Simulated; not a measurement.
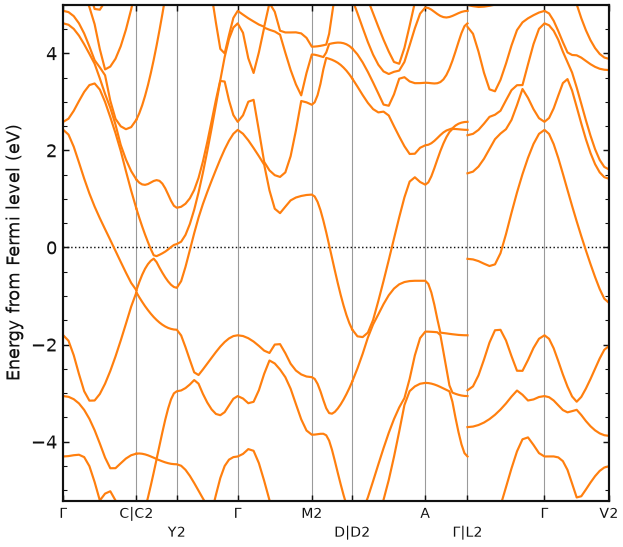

Band structure. Energies are counted from the Fermi level.

System: Be$_{2}$I, space group C2 (No. 5), 3 atoms in the cell.

```cif
data_structure
_symmetry_space_group_name_H-M 'P 1'
_symmetry_Int_Tables_number 1
_cell_length_a 3.8180
_cell_length_b 3.8180
_cell_length_c 4.8573
_cell_angle_alpha 90.012
_cell_angle_beta 90.012
_cell_angle_gamma 56.445
_cell_volume 59.01
loop_
_atom_site_label
_atom_site_type_symbol
_atom_site_fract_x
_atom_site_fract_y
_atom_site_fract_z
_atom_site_occupancy
Be1 Be 0.83269 0.66569 0.86640 1
Be2 Be 0.33431 0.16731 0.13360 1
I1 I 0.83300 0.16700 0.50000 1
```

Level of theory: DFT PBE, scalar-relativistic, plane waves, PAW, no spin polarisation, 14×14×10 k mesh, 420 eV cutoff, Gaussian smearing of 0.1 eV.

Question: Is there a gap at the Fermi level?

Answer: A metal: 2 bands cross the Fermi level along this path.

Question: Which levels at Γ lie nearest to the Fermi level?

Answer: At Γ the nearest levels lie 1.81 eV below and 2.42 eV above the Fermi level.

The structure is an invented one, so it need not be a known or stable phase.

Timing: the PBE single point behind this (3 atoms in its input) needed 2.8 min on one thread of Intel Xeon Platinum 8488C (Sapphire Rapids), with a peak memory of 0.93 GiB. The command was `dft run input.yaml --threads 1 --pin off --max-ram 2048MiB --backend cpu --events-out ev --progress --plain --runs-dir out`. The host was shared, and the program was a development build.
